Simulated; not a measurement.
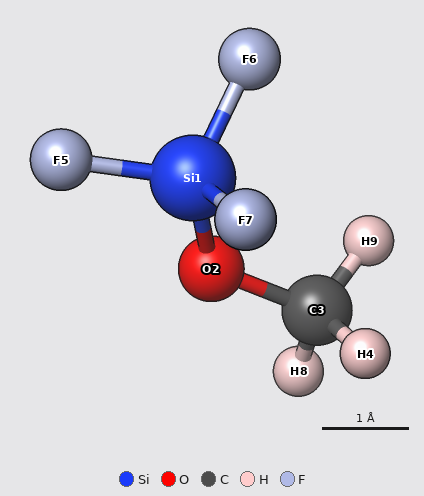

Figure 1. The structure as given in the input (ball-and-stick view, seen at a tilt; atoms are numbered from 1 in the order of the input).

## CH3F3OSi: nudged elastic band

System: CH3F3OSi.
Method: RKS PBE0-D4/def2-SVP.

Figures and captions count atoms from 1; the log counts them from 0 in places.

### Input file
```yaml
crystal:
  periodic: [false, false, false]
  atoms:
    - {symbol: Si, position_ang: [-1.300742, -0.030385, -0.009946]}
    - {symbol: O, position_ang: [0.126319, -0.512353, 0.518704]}
    - {symbol: C, position_ang: [1.394849, -0.047702, 0.091236]}
    - {symbol: H, position_ang: [1.501695, 1.023825, 0.278245]}
    - {symbol: F, position_ang: [-2.406522, -0.822634, 0.765551]}
    - {symbol: F, position_ang: [-1.483191, -0.289972, -1.551111]}
    - {symbol: F, position_ang: [-1.529688, 1.509567, 0.218394]}
    - {symbol: H, position_ang: [2.152027, -0.583874, 0.661962]}
    - {symbol: H, position_ang: [1.545254, -0.246372, -0.972936]}
basis:
  gaussian: {orbitals: def2-SVP}
hamiltonian: {xc: pbe0, dispersion: d4}
neb:
  images: 5
  climbing: true
  max_iterations: 40
  initial_path: idpp
  final_atoms:
    - {symbol: Si, position_ang: [-1.331293, 0.811224, 0.039594]}
    - {symbol: O, position_ang: [1.238597, -0.184509, 0.713978]}
    - {symbol: C, position_ang: [1.738655, -0.996391, -0.012910]}
    - {symbol: H, position_ang: [-0.544898, 1.829938, 0.721929]}
    - {symbol: F, position_ang: [-1.627197, -0.459766, 0.921364]}
    - {symbol: F, position_ang: [-0.698478, 0.346272, -1.331868]}
    - {symbol: F, position_ang: [-2.739555, 1.428838, -0.327448]}
    - {symbol: H, position_ang: [2.705546, -1.472414, 0.235121]}
    - {symbol: H, position_ang: [1.258623, -1.303092, -0.959661]}
```

Hardware: 8 threads of Intel Xeon, 31 GiB of memory available, shared host.

Launched with:
```bash
dft run in.yaml --threads 8 --pin off --events-out ev --progress --plain --max-ram 19148MiB
```

### What the program printed
```
Functional definition: PBE0
  name "PBE0"
  cite "Adamo & Barone, J. Chem. Phys. 110, 6158 (1999) doi:10.1063/1.478522"
  cite "Perdew, Burke & Ernzerhof, Phys. Rev. Lett. 77, 3865 (1996) doi:10.1103/PhysRevLett.77.3865"
  parent pbe
  parameter a = 0.25
  parameter kappa = 0.804
  parameter beta = 0.06672455060314922
  exchange = (1 - a)*pbe_x(kappa = kappa, mu = beta*pi^2/3) + a*exact_x
  correlation = pbe_c(beta = beta)
1042 factors; integrals over basis functions are off by at most 4.0e-4 eV
mean field evaluation 1: about -19135.5044 eV, gradient 5.9e1 eV
mean field evaluation 2: about -19131.9420 eV, gradient 7.6e1 eV
mean field evaluation 4: about -19141.2475 eV, gradient 2.2e0 eV
mean field evaluation 8: about -19141.2719 eV, gradient 1.3e-1 eV
mean field -19141.27196230 eV, -703.4287701942 hartree, gradient 2.2e-5 eV, S^2 0.000000; 0 other end points of the search recorded, 0 dependent functions left out
the calculation of the forces begins
reference -19141.27198609 eV, -703.4287710687 hartree; 29, 29 occupied and 74, 74 virtual orbitals, 1042 factors
1040 factors; integrals over basis functions are off by at most 9.3e-4 eV
mean field evaluation 16: about -19134.6360 eV, gradient 5.4e1 eV
mean field -19139.35741186 eV, -703.3584117636 hartree, gradient 3.2e-5 eV, S^2 0.000000; 0 other end points of the search recorded, 0 dependent functions left out
[... from here on the field's lines of each further geometry are left out, up to the last ...]
WARN: NEB end point (image 0): max|allowed force component| = 1.038e0 eV/Å (the criterion of neb.relax_end_points is 1.000e-2). That is over neb.f_tol: it is no minimum, so the barrier can be far off. Relax it first
WARN: NEB end point (image 6): max|allowed force component| = 9.801e-1 eV/Å (the criterion of neb.relax_end_points is 1.000e-2). That is over neb.f_tol: it is no minimum, so the barrier can be far off. Relax it first
NEB iter   1: max|band force component| = 6.478e0 eV/Å  barrier→ = 6.2922 eV  barrier← = 4.3674 eV  Δτ_max = 0.2000 Å  (192 SCF iters)
NEB iter   2: max|band force component| = 3.625e0 eV/Å  barrier→ = 4.8191 eV  barrier← = 2.8943 eV  Δτ_max = 0.2000 Å  (162 SCF iters)
NEB iter   3: max|band force component| = 6.360e0 eV/Å  barrier→ = 4.0924 eV  barrier← = 2.1676 eV  Δτ_max = 0.1021 Å  (163 SCF iters)
NEB iter   4: max|band force component| = 1.611e0 eV/Å  barrier→ = 3.9910 eV  barrier← = 2.0662 eV  Δτ_max = 0.2000 Å  (154 SCF iters)
NEB iter   5: max|band force component| = 6.004e0 eV/Å  barrier→ = 3.7196 eV  barrier← = 1.7948 eV  Δτ_max = 0.1025 Å  (157 SCF iters)
NEB iter   6: max|band force component| = 1.451e0 eV/Å  barrier→ = 3.7323 eV  barrier← = 1.8075 eV  Δτ_max = 0.1262 Å  (152 SCF iters)
NEB iter   7: max|band force component| = 8.981e-1 eV/Å  barrier→ = 3.5703 eV  barrier← = 1.6455 eV  Δτ_max = 0.0469 Å  (153 SCF iters)
NEB iter   8: max|band force component| = 5.297e-1 eV/Å  barrier→ = 3.5538 eV  barrier← = 1.6290 eV  CI = image 2  Δτ_max = 0.1964 Å  (153 SCF iters)
NEB iter   9: max|band force component| = 1.376e0 eV/Å  barrier→ = 3.5384 eV  barrier← = 1.6136 eV  CI = image 2  Δτ_max = 0.0992 Å  (163 SCF iters)
NEB iter  10: max|band force component| = 5.896e-1 eV/Å  barrier→ = 3.4965 eV  barrier← = 1.5717 eV  CI = image 2  Δτ_max = 0.1866 Å  (153 SCF iters)
NEB iter  11: max|band force component| = 3.184e0 eV/Å  barrier→ = 3.4567 eV  barrier← = 1.5320 eV  CI = image 2  Δτ_max = 0.1024 Å  (156 SCF iters)
NEB iter  12: max|band force component| = 1.476e0 eV/Å  barrier→ = 3.4215 eV  barrier← = 1.4967 eV  CI = image 2  Δτ_max = 0.0991 Å  (147 SCF iters)
NEB iter  13: max|band force component| = 1.100e0 eV/Å  barrier→ = 3.4015 eV  barrier← = 1.4767 eV  CI = image 2  Δτ_max = 0.0502 Å  (152 SCF iters)
NEB iter  14: max|band force component| = 7.506e-1 eV/Å  barrier→ = 3.3962 eV  barrier← = 1.4714 eV  CI = image 2  Δτ_max = 0.0249 Å  (152 SCF iters)
NEB iter  15: max|band force component| = 4.530e-1 eV/Å  barrier→ = 3.3911 eV  barrier← = 1.4663 eV  CI = image 2  Δτ_max = 0.0496 Å  (152 SCF iters)
NEB iter  16: max|band force component| = 1.866e-1 eV/Å  barrier→ = 3.3864 eV  barrier← = 1.4616 eV  CI = image 2  Δτ_max = 0.0997 Å  (152 SCF iters)
NEB iter  17: max|band force component| = 5.517e-1 eV/Å  barrier→ = 3.3828 eV  barrier← = 1.4580 eV  CI = image 2  Δτ_max = 0.0496 Å  (146 SCF iters)
NEB iter  18: max|band force component| = 5.057e-1 eV/Å  barrier→ = 3.3804 eV  barrier← = 1.4556 eV  CI = image 2  Δτ_max = 0.0249 Å  (154 SCF iters)
NEB iter  19: max|band force component| = 4.160e-1 eV/Å  barrier→ = 3.3790 eV  barrier← = 1.4542 eV  CI = image 2  Δτ_max = 0.0125 Å  (151 SCF iters)
NEB iter  20: max|band force component| = 2.726e-1 eV/Å  barrier→ = 3.3780 eV  barrier← = 1.4532 eV  CI = image 2  Δτ_max = 0.0124 Å  (152 SCF iters)
NEB iter  21: max|band force component| = 1.849e-1 eV/Å  barrier→ = 3.3772 eV  barrier← = 1.4525 eV  CI = image 2  Δτ_max = 0.0124 Å  (153 SCF iters)
NEB iter  22: max|band force component| = 8.550e-2 eV/Å  barrier→ = 3.3767 eV  barrier← = 1.4519 eV  CI = image 2  Δτ_max = 0.0249 Å  (153 SCF iters)
the calculation of the forces begins
reference -19139.18194599 eV, -703.3519635115 hartree; 29, 29 occupied and 74, 74 virtual orbitals, 1045 factors
these checks for a lower state are left out or cut short: stability, starts, cluster_reference, orbital_swaps, neighbouring_geometries, increment
1044 factors; integrals over basis functions are off by at most 9.0e-4 eV
mean field -19137.93198914 eV, -703.3060284446 hartree, gradient 2.1e-6 eV, S^2 0.000000; 0 other end points of the search recorded, 0 dependent functions left out
the calculation of the forces begins
reference -19137.93201024 eV, -703.3060292199 hartree; 29, 29 occupied and 74, 74 virtual orbitals, 1044 factors
NEB iter  23: max|band force component| = 4.987e-2 eV/Å  barrier→ = 3.3764 eV  barrier← = 1.4516 eV  CI = image 2  CI's point: of a kind that is not told: the force calls were inconclusive, a negative curvature could not be distinguished from the path's own, the only one lies far off the path, or fixed occupations may fill a level only in part  Δτ_max = 0.0000 Å  (1098 SCF iters)
```

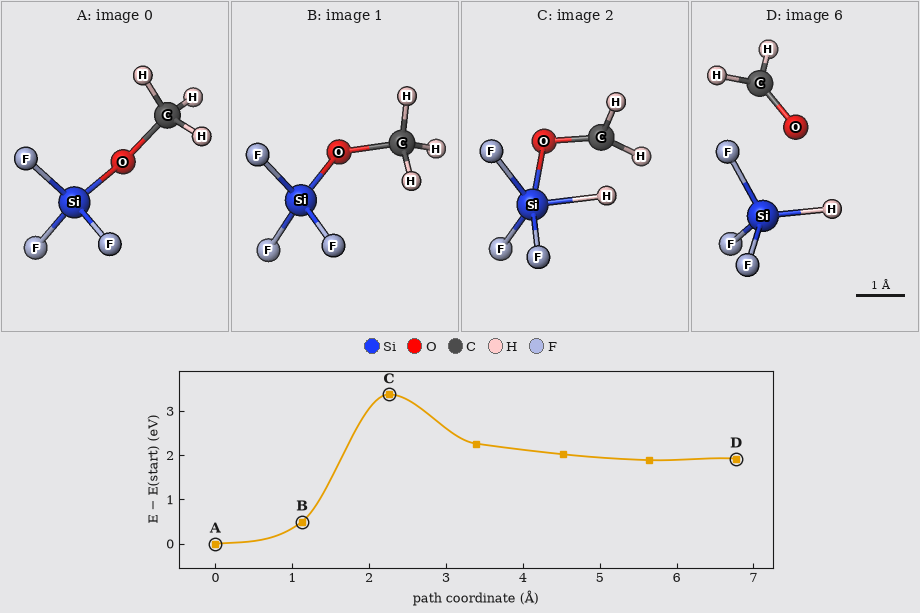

Figure 2. Images of the last band (counted from 0; ball-and-stick, seen at a tilt) above the energy along the path; the line is a cubic interpolation that uses the forces. The highest image is number 2, 3.376 eV above the start and 1.452 eV above the end (the climbing image); the end lies 1.925 eV above the start. The path is 6.77 Å long. The band converged in 23 iterations. The end points carry forces over 0.1 eV/Å, so they aren't fully relaxed minima and the barriers are approximate.

```
WARN: NEB end point (image 6): the path dips 0.035344 eV below it before the top, so the barrier from the dip is that much higher. The path crosses a lower well, or the end point is a saddle point, which neb.relax_end_points tests for
Total energy: -19138.04359261 eV, -703.3101297964 hartree
Atom 0 at    -0.870358     0.400455     0.000307 Å, force     0.006209    -0.008310    -0.012421 eV/Å
Atom 1 at     0.061421    -1.354966     0.050029 Å, force    -0.003081     0.004644    -0.013528 eV/Å
Atom 2 at     1.128816    -0.690727     0.010455 Å, force    -0.001512    -0.002769     0.014072 eV/Å
Atom 3 at     0.610309     0.850297     0.210134 Å, force    -0.005120    -0.001151    -0.000128 eV/Å
Atom 4 at    -1.705156    -0.155263     1.248170 Å, force     0.006054     0.004596     0.009285 eV/Å
Atom 5 at    -1.298319     0.047327    -1.504120 Å, force     0.000847     0.001448     0.002902 eV/Å
Atom 6 at    -1.345385     1.951649     0.048822 Å, force    -0.003971     0.000686     0.001171 eV/Å
Atom 7 at     1.806794    -0.630888     0.890330 Å, force    -0.001121     0.001386    -0.001004 eV/Å
Atom 8 at     1.611881    -0.417783    -0.954029 Å, force     0.001694    -0.000529    -0.000350 eV/Å
Dipole moment:     0.911814    -0.060820     0.029854 e Å
```

### The last band as extended XYZ (Å, eV, eV/Å)
```
9
Properties=species:S:1:pos:R:3:forces:R:3 image=0 energy=-19141.41995
Si   -1.3007   -0.0304   -0.0099    0.3043  -0.1276   0.1369
O     0.1263   -0.5124    0.5187    0.8325  -0.1062   0.1320
C     1.3948   -0.0477    0.0912   -0.4911  -0.2130   0.1997
H     1.5017    1.0238    0.2782    0.0566   0.2999   0.0410
F    -2.4065   -0.8226    0.7656   -0.7903  -0.5526   0.5417
F    -1.4832   -0.2900   -1.5511   -0.1018  -0.1666  -1.0382
F    -1.5297    1.5096    0.2184   -0.1340   1.0366   0.1468
H     2.1520   -0.5839    0.6620    0.2558  -0.1267   0.1371
H     1.5453   -0.2464   -0.9729    0.0681  -0.0438  -0.2970
9
Properties=species:S:1:pos:R:3:forces:R:3 image=1 energy=-19140.91947
Si   -1.1829    0.0450   -0.0551   -0.4686  -0.4518  -0.0674
O     0.0889   -0.9661    0.1083   -0.1173   0.6644   0.1495
C     1.2851   -0.2184    0.0752    0.1487   0.5841   0.0490
H     1.0130    0.8504    0.2215    0.7520  -0.0702  -0.0324
F    -2.1682   -0.4088    1.1047   -0.7100  -0.1583  -0.1842
F    -1.6221   -0.0968   -1.5800   -0.6118  -0.1226  -0.0560
F    -1.1363    1.6422    0.1243    0.6203  -0.3053   0.1377
H     1.9378   -0.5268    0.9000    0.1979  -0.0588  -0.0310
H     1.7848   -0.3206   -0.8987    0.1889  -0.0815   0.0347
9
Properties=species:S:1:pos:R:3:forces:R:3 image=2 energy=-19138.04357
Si   -0.8704    0.4005    0.0003    0.0062  -0.0083  -0.0124
O     0.0614   -1.3550    0.0500   -0.0031   0.0046  -0.0135
C     1.1288   -0.6907    0.0105   -0.0015  -0.0028   0.0141
H     0.6103    0.8503    0.2101   -0.0051  -0.0012  -0.0001
F    -1.7052   -0.1553    1.2482    0.0061   0.0046   0.0093
F    -1.2983    0.0473   -1.5041    0.0008   0.0014   0.0029
F    -1.3454    1.9516    0.0488   -0.0040   0.0007   0.0012
H     1.8068   -0.6309    0.8903   -0.0011   0.0014  -0.0010
H     1.6119   -0.4178   -0.9540    0.0017  -0.0005  -0.0003
9
Properties=species:S:1:pos:R:3:forces:R:3 image=3 energy=-19139.15581
Si   -1.0067    0.8835    0.0440   -0.0370   0.1404  -0.0287
O     0.2756   -1.7161    0.1144    0.0906  -0.1248   0.0323
C     1.3161   -1.1426   -0.0435    0.0817  -0.1290  -0.0364
H     0.4262    1.0632    0.2965   -0.0754   0.0897   0.0301
F    -1.7220    0.0307    1.1859   -0.0305   0.0388  -0.0156
F    -1.2795    0.2296   -1.3881    0.0126   0.0200   0.0296
F    -1.6659    2.3390    0.0298   -0.1568   0.1026   0.0087
H     2.0558   -1.0063    0.7836    0.0718  -0.0815  -0.0188
H     1.6004   -0.6809   -1.0224    0.0431  -0.0563  -0.0012
9
Properties=species:S:1:pos:R:3:forces:R:3 image=4 energy=-19139.39764
Si   -1.0284    0.9951    0.0896    0.0297   0.0409   0.0104
O     0.2870   -1.3177    0.4459    0.0684   0.0687   0.0237
C     1.3594   -1.3021   -0.0926    0.0100   0.0015   0.0350
H     0.3745    1.2351    0.4293   -0.0199   0.0687   0.0354
F    -1.8596    0.2291    1.2171   -0.0702  -0.0017  -0.0053
F    -1.1889    0.2899   -1.3402   -0.0137  -0.0258  -0.0117
F    -1.7246    2.4349   -0.0583   -0.0532   0.0112  -0.0275
H     2.2242   -1.8682    0.3199    0.0473  -0.1543  -0.0920
H     1.5564   -0.6961   -1.0107    0.0016  -0.0092   0.0321
9
Properties=species:S:1:pos:R:3:forces:R:3 image=5 energy=-19139.53051
Si   -0.9199    1.1120    0.1834   -0.0019  -0.0173   0.0022
O     0.5862   -0.9421    0.6870    0.0294   0.0124   0.0080
C     1.2481   -1.4401   -0.1846   -0.0048   0.0136  -0.0031
H     0.3478    1.5779    0.7475   -0.0232   0.0070   0.0100
F    -1.8424    0.2420    1.1599    0.0213   0.0126  -0.0285
F    -0.7772    0.3823   -1.2466    0.0197   0.0218   0.0275
F    -1.7865    2.4294   -0.1382   -0.0152  -0.0088  -0.0048
H     1.9693   -2.2606    0.0338   -0.0063  -0.0228   0.0002
H     1.1746   -1.1006   -1.2422   -0.0191  -0.0185  -0.0115
9
Properties=species:S:1:pos:R:3:forces:R:3 image=6 energy=-19139.49516
Si   -0.8831    1.2740    0.1704    0.9028   0.2863   0.6594
O     1.0233   -0.7689    0.6630   -0.0895   0.2134   0.1537
C     1.1775   -1.6120   -0.1755   -0.0425   0.1306   0.0960
H     0.2218    1.7807    0.9731    0.0865   0.0621   0.0642
F    -1.7101    0.1339    0.8750   -0.5613  -0.7974   0.4656
F    -0.4388    0.7735   -1.2613    0.3215  -0.3939  -0.9801
F    -1.8984    2.4581   -0.0873   -0.6711   0.7730  -0.1792
H     1.8535   -2.4714   -0.0096    0.1966  -0.2661   0.0143
H     0.6543   -1.5677   -1.1477   -0.1430  -0.0079  -0.2940
```

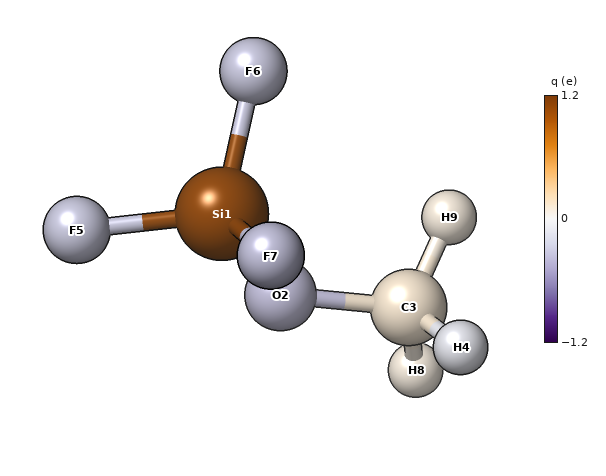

Figure 3. Mulliken charges, as the colour of each atom (ball-and-stick view, seen at a tilt; atoms are numbered from 1 in the order of the input; Mulliken charges depend strongly on the basis). By element: Si +1.11, O −0.38, C +0.15, H −0.12 to +0.10 and F −0.33 to −0.30 e.

### Results in brief

- outcome: converged
- barrier, forward: 3.376 eV
- barrier, backward: 1.452 eV
- dipole moment (one image of the band): 4.39 D
- wall time: 2 min (CPU time 13 min)
- peak memory: 0.55 GiB
